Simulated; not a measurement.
**A Fermi-surface study of PaIr$_{3}$ in space group Pm-3m**

Input file:

```yaml
crystal:
  lattice:
    - [4.047, 0.0, 0.0]
    - [0.0, 4.047, 0.0]
    - [0.0, 0.0, 4.047]
  atoms:
    - { symbol: Pa, position: [0.0, 0.0, 0.0] }
    - { symbol: Ir, position: [0.0, 0.5, 0.5] }
    - { symbol: Ir, position: [0.5, 0.0, 0.5] }
    - { symbol: Ir, position: [0.5, 0.5, 0.0] }
basis:
  ecutwfc: 420
kpoints:
  mp_grid: { grid: [10, 10, 10] }
hamiltonian:
  xc: pbesol
  pseudopotentials: { kind: paw }
scf:
  occupations: { method: gaussian, width: 0.05 }
output:
  forces: true
  eigenvalues: true
  eigenstates:
    nscf_kmesh: { grid: [30, 30, 30] }
    top_band: c6
    de_dk: true
    localisation: true
  stress: true
checkpoint:
  write: ck
  compress: false
  write_wavefunctions: false
  write_every: 100000
```

Run with:

```sh
dft run input.yaml --threads 1 --pin off --max-ram 3072MiB --backend cpu --events-out ev --progress --plain --runs-dir out
```

Theory: DFT PBEsol, scalar-relativistic, plane waves, PAW; levels and slopes on a dense k mesh at the converged density. No spin polarisation. k mesh for the levels: 30×30×30. Unrelaxed database geometry.

Part 1: The sheets

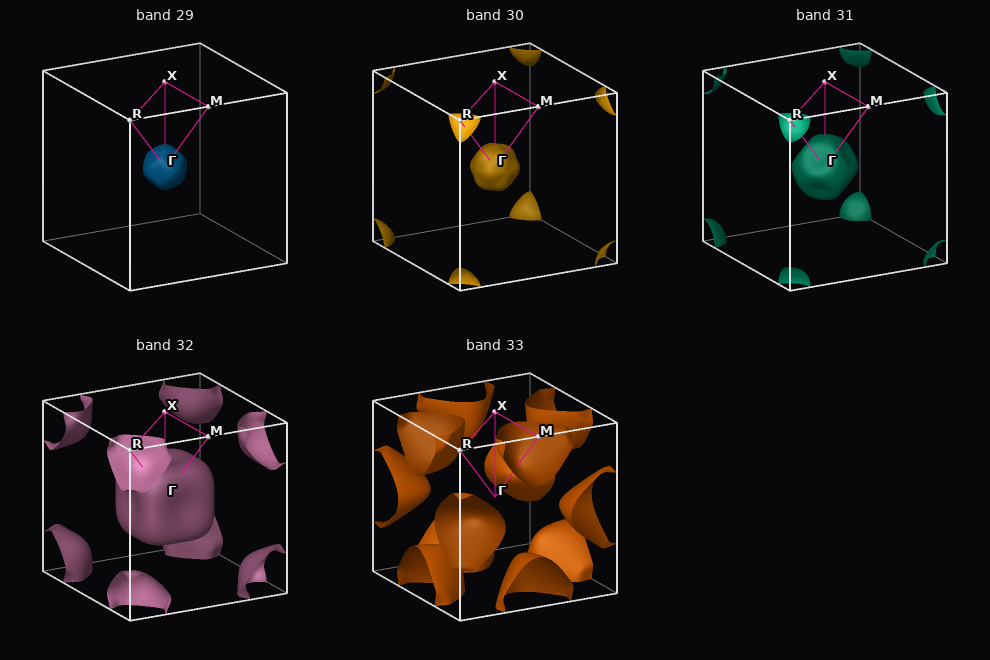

Computed Fermi surface of this crystal. Each panel holds one band. The brighter face of a sheet looks towards empty states.

> What does each sheet look like, and where are the electron and hole pockets?

Five bands cross the Fermi level; this is a three-dimensional metal.

Band 29: one hole pocket centred at Γ (0.77 % of the zone).
Band 30: one hole pocket centred at Γ (1.0 % of the zone) and one hole pocket centred at R (0.74 % of the zone).
Band 31: one hole pocket centred at Γ (2.3 % of the zone) and one hole pocket centred at R (0.91 % of the zone).
Band 32: one hole pocket centred at R (9.3 % of the zone) and one hole pocket centred at Γ (8.1 % of the zone).
Band 33: three electron pockets centred at M (each 7.7 % of the zone).
A pocket cut by a face of the zone is counted once with the part on the opposite face.

Part 2: Speeds

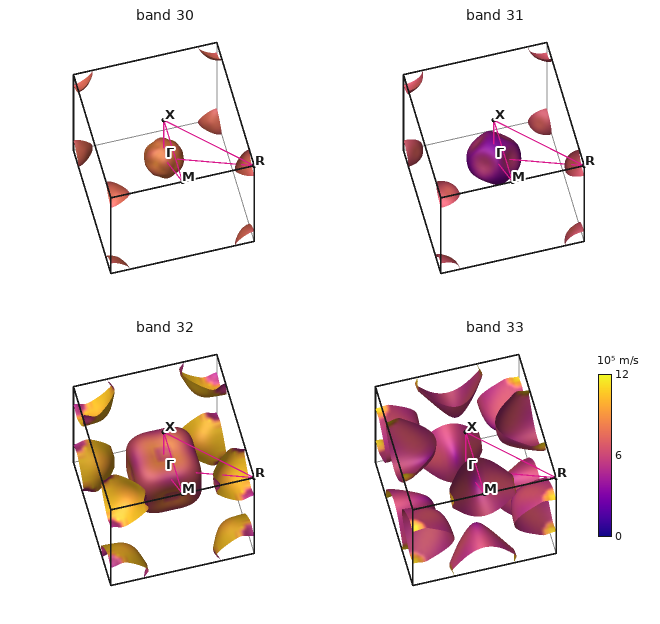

Fermi surface of this crystal (the four sheets of greatest area among five bands), coloured by the Fermi speed.

> Give the range and mean of the Fermi speed for each band.

Band 30: 7.1 to 8.6 × 10⁵ m/s over most of the sheet, 7.9 × 10⁵ m/s on average over states. Band 31: 3.4 to 7.2 × 10⁵ m/s over most of the sheet, 5.1 × 10⁵ m/s on average over states. Band 32: 5.6 to 11 × 10⁵ m/s over most of the sheet, 8.0 × 10⁵ m/s on average over states. Band 33: 5.1 to 9.7 × 10⁵ m/s over most of the sheet, 6.0 × 10⁵ m/s on average over states.

> Which of these bands adds most to the density of states at the Fermi level?

Band 33, with 0.89 of 1.8 states/eV per cell.

Part 3: Cuts and bands

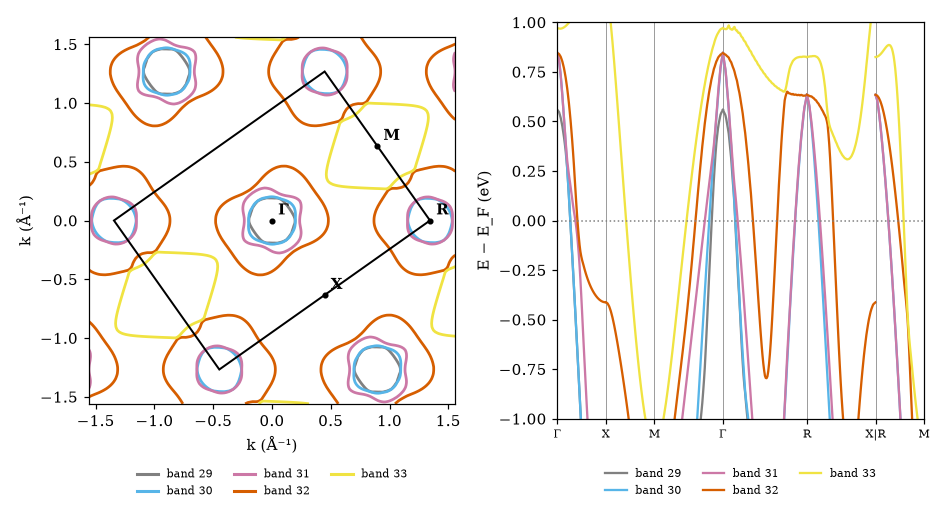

This crystal: cut through the Fermi surface in the plane through Γ, R and M, and the bands that cross the Fermi level.

> For each band, read its level at the labelled points (eV from the Fermi level).

```csv
band,Γ,R,M,X
band 29,+0.56,below,below,below
band 30,+0.84,+0.63,below,below
band 31,+0.84,+0.63,below,below
band 32,+0.84,+0.63,below,−0.41
band 33,+0.97,+0.82,below,above
```

Negative values are filled states; "above" and "below" lie outside the plotted window.

Spin-orbit coupling is left out; with Pa and Ir it can split, shift or remove sheets. Necks and pockets thinner than about two mesh steps aren't resolved, so separate pockets may in truth be joined.

The run (self-consistency and the dense mesh) took 2.8 min on 1 thread of Arm Neoverse N1, with other jobs on the host, peak memory 1.1 GiB.
